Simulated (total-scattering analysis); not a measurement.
# Zinc-blende ZnSe from 100 to 1910 K: peaks of G(r) and thermal motion

512 atoms of zinc-blende ZnSe were heated step by step at zero pressure. The method: classical molecular dynamics, Stillinger-Weber II-VI potential (Zhou et al., Phys. Rev. B 88, 085309 (2013)). On the left stands the X-ray G(r) at three temperatures, each an average over 5.2 ps, on the right the mean square displacement along one direction.

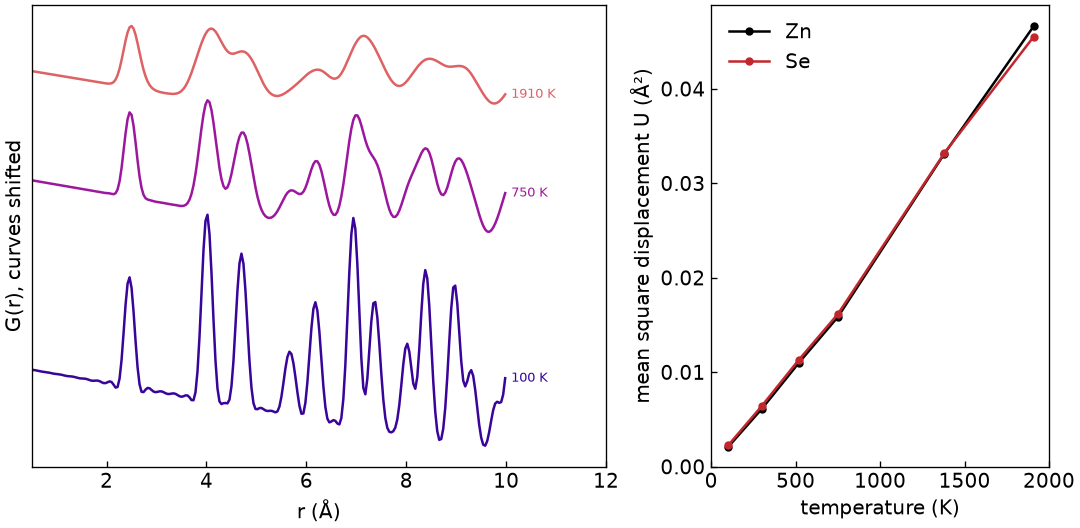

The peaks of G(r) are the distances between atoms; small ripples between them can come from the limited range of Q. Heating makes them wider and lower, since every atom swings further: U of Zn grows from 0.0061 Å² at 300 K to 0.047 Å² at 1910 K. Over that range T rises 6.4-fold and U between 7.1-fold (Se) and 7.6-fold (Zn), more than in proportion, since the vibrations aren't quite harmonic. The motion is classical, so U goes to zero with the temperature; real atoms keep their zero-point motion. None of the runs shown melted in its few picoseconds. A small perfect crystal without a surface can be heated well beyond its melting point before it melts.

Values given without a source come from calculations.

The run (LAMMPS, dynamics of 29003 steps in all, ZnSe, 512 atoms) took 38 s on 1 thread of Arm Neoverse V2, shared host.
